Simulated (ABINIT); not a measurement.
# A GW chain in ABINIT: WN2 (P-6m2), part 3 of 3

Aim: the G0W0 gap of WN2 (P-6m2) on LDA, step by step.

ABINIT 10.8.3; LDA and many-body steps on it, plane waves. Known limits of the many-body steps: not at the basis limit; no spin-orbit coupling; coarse k mesh.

So far. Step 3 (Bands along the symmetry lines): The gap is 1.179 eV, −0.081 eV from the run before at this level. Step 4 (Empty states on the mesh, 3×3×4 mesh, 35 bands): On this mesh the gap is 1.260 eV.

## (5) Screening, 3×3×4 mesh, 31 bands, screening to 106.1 eV

The RPA dielectric matrix is built and inverted for each q.

This step: RPA screening on LDA, plane waves, norm-conserving pseudopotentials.

Contents of run.abi:

```
acell 3*1.0 Angstrom
rprim 
  2.916411721865 -0.000000000017 0.000000000000
  -1.458205860918 2.525686639039 0.000000000000
  0.000000000000 0.000000000000 3.901108730000
ntypat 2
znucl 74 7
natom 3
typat 1 2 2
xred 
  0.666666666667 0.333333333333 0.500000000000
  0.000000000000 -0.000000000000 0.818249040000
  0.000000000000 -0.000000000000 0.181750960000
pp_dirpath "pseudos"
pseudos "W.upf, N.upf"
ecut 36
ngkpt 3 3 4
nshiftk 1
shiftk 0 0 0
kptopt 1
chksymbreak 0
istwfk *1
occopt 1
irdwfk 1
optdriver 3
nband 31
ecuteps 3.9
inclvkb 2
awtr 1
symchi 1
indata_prefix "in"
outdata_prefix "out"
tmpdata_prefix "tmp"
```

Started as:

```bash
$ OMP_NUM_THREADS=1 mpirun -n 4 abinit run.abi > log
```

Numbers of over 12 decimals in the logs are rounded to 6 here.

The log of the run:

```text
.Version 10.8.3 of ABINIT. v10.8.2 released Aug 2026.

 Symmetries : space group P-6 m 2 (#187); Bravais hP (primitive hexag.)
[... echo of the input left out ...]
== DATASET  1 ==================================================================
-   mpi_nproc: 4, omp_nthreads: 1 (-1 if OMP is not activated)

--- !DatasetInfo
iteration_state: {dtset: 1, }
dimensions: {natom: 3, nkpt: 9, mband: 31, nsppol: 1, nspinor: 1, nspden: 1, mpw: 2041, }
cutoff_energies: {ecut:  36.0, pawecutdg:  -1.0, }
electrons: {nelect:   2.40000000E+01, charge:   0.00000000E+00, occopt:   1.00000000E+00, tsmear:   1.00000000E-02, }

 SCREENING: Calculation of the susceptibility and dielectric matrices

 Based on a program developped by R.W. Godby, V. Olevano, G. Onida, and L. Reining.
 Incorporated in ABINIT by V. Olevano, G.-M. Rignanese, and M. Torrent.
.Using double precision arithmetic ; gwpc =  8

[... cell and pseudopotentials left out ...]
--------------------------------------------------------------------------------

 ==== K-mesh for the wavefunctions ====
 Number of points in the irreducible wedge :     9
[... list of points left out ...]
 Together with 12 symmetry operations and time-reversal symmetry
 yields    36 points in the full Brillouin Zone.

 ==== Q-mesh for the screening function ====
 Number of points in the irreducible wedge :     9
[... list of points left out ...]
 Together with 12 symmetry operations and time-reversal symmetry
 yields    36 points in the full Brillouin Zone.

 setmesh: FFT mesh size selected  =    18x   18x   27
          total number of points  =         8748

 vcoul_init : cutoff-mode = AUXILIARY_FUNCTION
 q-points for optical limit:   1
     1)      0.000010    0.000020    0.000030

- screening: taking advantage of time-reversal symmetry
- Maximum band index for partially occupied states nbvw = 12
- Remaining bands to be divided among processors   nbcw = 19
- Number of bands treated by each node ~4

 Number of electrons calculated from density =   24.0000; Expected =   24.0000
 average of density, n =  0.123765
 r_s =    1.2448
 omega_plasma =   33.9355 [eV]

 calculating chi0 at frequencies [eV] :
  1    0.000000E+00    0.000000E+00
  2    0.000000E+00    3.393554E+01

--------------------------------------------------------------------------------
  q-point number  1        q = ( 0.000000, 0.000000, 0.000000) [r.l.u.]
--------------------------------------------------------------------------------
[... chi0 elements left out ...]
 For q-point:  0.000010 0.000020 0.000030
  dielectric constant =  17.2281
  dielectric constant without local fields =  18.5518

  Average fulfillment of the sum rule on Im[epsilon] for q-point    1 :     38.87  [%]
[... wings left out ...]
  q-point number  2        q = ( 0.333333, 0.000000, 0.000000) [r.l.u.]
--------------------------------------------------------------------------------
[... chi0 elements left out ...]
  Average fulfillment of the sum rule on Im[epsilon] for q-point    2 :     57.82  [%]

 [... 7 further q-points ...]
```

The job ended after 4.4 s (4 MPI ranks of Arm Neoverse V1, shared host; peak memory 0.45 GiB; 17 s of CPU time).

This step gave:

```
ε∞ with local fields, on this mesh, along the program's q direction : 17.23
the same without local fields                                       : 18.55
plasma frequency                                                    : 33.94 eV
plane waves in the screening matrix                                 : 73
```

Local fields lower ε∞ by 7 %. On a Γ-centred mesh this coarse the value itself is usually too large, while a short band sum pulls it down.

## (6) Self-energy, 3×3×4 mesh, 31 bands, screening to 106.1 eV

The self-energy is evaluated for the states that the input lists, and the levels follow from it, in one-shot runs by the linearised quasiparticle equation.

This step: G0W0 on LDA, plane waves, norm-conserving pseudopotentials.

run.abi: that of step 5 with these lines changed.

```diff
@@ -24,8 +24,19 @@
 irdwfk 1
-optdriver 3
+optdriver 4
 nband 31
+gwcalctyp 0
+ecutsigx 36
+symsigma 1
+nkptgw 3
+kptgw 
+  0.3333333333 0.3333333333 0.5000000000
+  0.3333333333 0.3333333333 0.0000000000
+  0.0000000000 0.0000000000 0.0000000000
+bdgw 
+  11 14
+  11 14
+  10 14
 ecuteps 3.9
-inclvkb 2
-awtr 1
-symchi 1
+irdscr 1
+ppmodel 1
 indata_prefix "in"
```

The log of the run:

```text
.Version 10.8.3 of ABINIT. v10.8.2 released Aug 2026.

 Symmetries : space group P-6 m 2 (#187); Bravais hP (primitive hexag.)
[... echo of the input left out ...]
== DATASET  1 ==================================================================
-   mpi_nproc: 4, omp_nthreads: 1 (-1 if OMP is not activated)

--- !DatasetInfo
iteration_state: {dtset: 1, }
dimensions: {natom: 3, nkpt: 9, mband: 31, nsppol: 1, nspinor: 1, nspden: 1, mpw: 2041, }
cutoff_energies: {ecut:  36.0, pawecutdg:  -1.0, }
electrons: {nelect:   2.40000000E+01, charge:   0.00000000E+00, occopt:   1.00000000E+00, tsmear:   1.00000000E-02, }

 SIGMA: Calculation of the GW corrections

 Based on a program developped by R.W. Godby, V. Olevano, G. Onida, and L. Reining.
 Incorporated in ABINIT by V. Olevano, G.-M. Rignanese, and M. Torrent.
.Using double precision arithmetic ; gwpc =  8

[... cell and pseudopotentials left out ...]
--------------------------------------------------------------------------------

 ==== K-mesh for the wavefunctions ====
 Number of points in the irreducible wedge :     9
[... list of points left out ...]
 Together with 12 symmetry operations and time-reversal symmetry
 yields    36 points in the full Brillouin Zone.

 ==== Q-mesh for screening function ====
 Number of points in the irreducible wedge :     9
[... list of points left out ...]
 Together with 12 symmetry operations and time-reversal symmetry
 yields    36 points in the full Brillouin Zone.

 vcoul_init : cutoff-mode = AUXILIARY_FUNCTION
 q-points for optical limit:   1
     1)      0.000010    0.000020    0.000030
 setmesh: FFT mesh size selected  =    25x   25x   40
          total number of points  =        25000

 Number of electrons calculated from density =   24.0000; Expected =   24.0000
 average of density, n =  0.123765
 r_s =    1.2448
 omega_plasma =   33.9355 [eV]

 === KS Band Gaps ===
  >>>> For spin  1
   Minimum direct gap =   1.6519 [eV], located at k-point      :   0.3333  0.3333  0.5000
   Fundamental gap    =   1.2604 [eV], Top of valence bands at :   0.3333  0.3333  0.5000
                                       Bottom of conduction at :   0.3333  0.3333  0.0000
 SIGMA fundamental parameters:
 PLASMON POLE MODEL  1
 number of plane-waves for SigmaX                 2041
 number of plane-waves for SigmaC and W             73
 number of plane-waves for wavefunctions          2041
 number of bands                                    31
 number of independent spin polarizations            1
 number of spinorial components                      1
 number of k-points in IBZ                           9
 number of q-points in IBZ                           9
 number of symmetry operations                      12
 number of k-points in BZ                           36
 number of q-points in BZ                           36
 number of frequencies for dSigma/dE                 9
 frequency step for dSigma/dE [eV]                0.25
 number of omega for Sigma on real axis              0
 max omega for Sigma on real axis  [eV]           0.00
 zcut for avoiding poles [eV]                     0.10

 EPSILON^-1 parameters (SCR file):
 dimension of the eps^-1 matrix on file             73
 dimension of the eps^-1 matrix used                73
 number of plane-waves for wavefunctions          2041
 number of bands                                    31
 number of q-points in IBZ                           9
 number of frequencies                               2
 number of real frequencies                          1
 number of imag frequencies                          1

 matrix elements of self-energy operator (all in [eV])

 Perturbative Calculation

--- !SelfEnergy_ee
iteration_state: {dtset: 1, }
kpoint     : [   0.333,    0.333,    0.500, ]
spin       : 1
KS_gap     :    1.652
QP_gap     :    2.019
Delta_QP_KS:    0.367
data: !SigmaeeData |
     Band     E0 <VxcDFT>   SigX SigC(E0)      Z dSigC/dE  Sig(E)    E-E0       E
       11  10.580 -15.275 -17.954   3.372   0.813  -0.230 -14.712   0.563  11.142
       12  14.224 -17.990 -18.782   2.240   0.812  -0.232 -16.815   1.176  15.399
       13  15.875 -17.786 -12.303  -3.596   0.818  -0.223 -16.243   1.543  17.418
       14  16.050 -17.592 -12.518  -3.006   0.820  -0.219 -15.895   1.697  17.747

--- !SelfEnergy_ee
iteration_state: {dtset: 1, }
kpoint     : [   0.333,    0.333,    0.000, ]
spin       : 1
KS_gap     :    2.046
QP_gap     :    2.816
Delta_QP_KS:    0.771
data: !SigmaeeData |
     Band     E0 <VxcDFT>   SigX SigC(E0)      Z dSigC/dE  Sig(E)    E-E0       E
       11  12.821 -16.371 -17.254   2.129   0.819  -0.220 -15.350   1.021  13.843
       12  13.438 -17.775 -20.404   3.712   0.803  -0.246 -16.906   0.869  14.307
       13  15.484 -17.168 -12.251  -2.919   0.821  -0.218 -15.528   1.640  17.124
       14  18.904 -19.085 -12.191  -4.572   0.807  -0.238 -17.210   1.874  20.778

--- !SelfEnergy_ee
iteration_state: {dtset: 1, }
kpoint     : [   0.000,    0.000,    0.000, ]
spin       : 1
KS_gap     :    2.511
QP_gap     :    3.146
Delta_QP_KS:    0.635
data: !SigmaeeData |
     Band     E0 <VxcDFT>   SigX SigC(E0)      Z dSigC/dE  Sig(E)    E-E0       E
       10  12.115 -17.958 -19.689   2.989   0.807  -0.239 -16.943   1.016  13.131
       11  12.115 -17.958 -19.689   2.989   0.807  -0.239 -16.943   1.016  13.131
       12  13.045 -16.557 -17.248   2.013   0.820  -0.219 -15.472   1.085  14.130
       13  15.556 -17.597 -12.717  -2.778   0.818  -0.223 -15.877   1.719  17.276
       14  15.556 -17.597 -12.717  -2.778   0.818  -0.223 -15.877   1.719  17.276

== END DATASET(S) ==============================================================
================================================================================

 -outvars: echo values of variables after computation  --------
           etotal      0.0000000000E+00
            nband          31
             nkpt           9
          spgroup         187
 [... the other variables as echoed above ...]

 Calculation completed.
```

Elapsed: 3 s, on 4 MPI ranks; peak memory 0.09 GiB; 12 s of CPU time.

Numbers from this step:

```
G0W0 gap on the points computed              : 1.725 eV
starting gap on the mesh                     : 1.260 eV
k of the valence top                         : 0.3333, 0.3333, 0.5
k of the conduction bottom                   : 0.3333, 0.3333, 0
Z at the valence top                         : 0.812
Z at the conduction bottom                   : 0.821
least direct G0W0 gap on the computed points : 2.019 eV
```

The gap on the mesh goes from 1.26 eV to 1.72 eV, a correction of +0.46 eV.

Limits: finite bands, cutoff and mesh; no spin-orbit coupling; coarse k mesh. v1 is the top filled band, c1 the lowest empty one. Levels before and after the correction, in eV, zero at the valence-band top of each column:

```csv
,conduction bottom,valence top
Kohn-Sham,1.26,0.00
G0W0,1.73,0.00
```

```csv
,level,energy (eV)
Kohn-Sham,(0.333 0.333 0.5) v2,-3.644
Kohn-Sham,(0.333 0.333 0.5) v1,0.000
Kohn-Sham,(0.333 0.333 0.5) c1,1.652
Kohn-Sham,(0.333 0.333 0.5) c2,1.827
Kohn-Sham,(0.333 0.333 0) v2,-1.402
Kohn-Sham,(0.333 0.333 0) v1,-0.785
Kohn-Sham,(0.333 0.333 0) c1,1.260
Kohn-Sham,(0.333 0.333 0) c2,4.680
G0W0,(0.333 0.333 0.5) v2,-4.257
G0W0,(0.333 0.333 0.5) v1,0.000
G0W0,(0.333 0.333 0.5) c1,2.019
G0W0,(0.333 0.333 0.5) c2,2.348
G0W0,(0.333 0.333 0) v2,-1.556
G0W0,(0.333 0.333 0) v1,-1.092
G0W0,(0.333 0.333 0) c1,1.725
G0W0,(0.333 0.333 0) c2,5.379
```

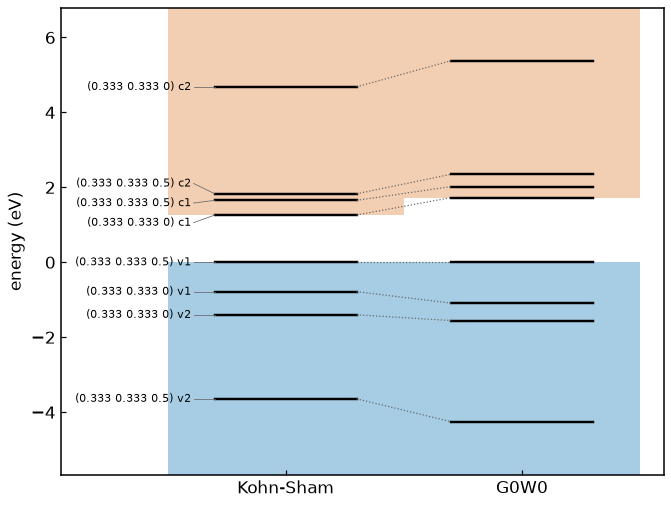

Levels before and after the correction. Shaded: valence and conduction bands.

## (7) Where the time went

Times are wall times on 4 MPI ranks of Arm Neoverse V1, shared host, good to a factor of about two.

```csv
step,time,share,memory (GiB)
ground state,18 s,39 %,0.33
bands along the symmetry lines,14 s,31 %,0.33
empty states on the mesh,6.4 s,14 %,0.29
screening,4.4 s,10 %,0.45
self-energy,3 s,7 %,0.09
```

## (8) What came out

```json
{
  "LDA gap": "1.18 eV, indirect",
  "G0W0 gap on the mesh": "1.72 eV",
  "G0W0 gap over the zone (rigid shift)": "1.64 eV",
  "GW settings": "3×3×4 mesh, 31 bands, screening to 106.1 eV, Godby-Needs plasmon pole",
  "known limits": "not at the basis limit; no spin-orbit coupling; coarse k mesh"
}
```

**Reading.** G0W0 moves the gap on the mesh from 1.26 eV to 1.72 eV (+0.46 eV), with Z of 0.81 and 0.82 at the edges. The mesh misses the band edges by 0.08 eV in all; a rigid shift gives 1.64 eV for the zone. Local fields lower the RPA ε∞ on this mesh from 18.55 to 17.23; a Γ-centred mesh this coarse tends to raise both, most where the direct gap is narrow, while a short band sum lowers them. Only 3 of the mesh's irreducible points were corrected, so a valley elsewhere could overtake. Bands and cutoff are finite, so the gap is not at the basis limit. The miss can reach some tenths of an eV and take either sign; the mesh is an error of its own. In the G0W0 run levels were corrected at 3 k points alone, so a gap called «on the mesh» is the least over those, and an edge elsewhere would be missed. A denser mesh or path gives a starting gap of 1.18 eV: the GW mesh misses a band edge, so its gaps are not the fundamental one. The 3×3×4 mesh is coarse for this cell, which bears on the long-range parts of exchange and screening. The many-body steps are scalar-relativistic: spin-orbit coupling is not in them.

[Paths, hosts, dates, memory and timing lines, banners, echoed tables and standing remarks are left out of the program output.]

[Logs are printed without paths, hosts, clocks, repeated set-up lines and the standing remarks that a program may print on its own settings, such as how far it seeks lower states.]

[Runs of the session that timed out or met a known fault of the program may be left out.]

[Hosts, paths, dates, database ids (printed as entryN), source tags and the programs' standing remarks are cut or masked in the printed files.]

[G0W0 gaps are taken among the corrected bands and points alone; a level outside them can change the order at an edge.]

[Where the unnamed code stands beside ABINIT at settings called matched, ABINIT's density can come from a denser mesh and the files from another edition; pairs whose starting gaps differed by over 0.03 eV were left out, so agreement reads better than it is.]
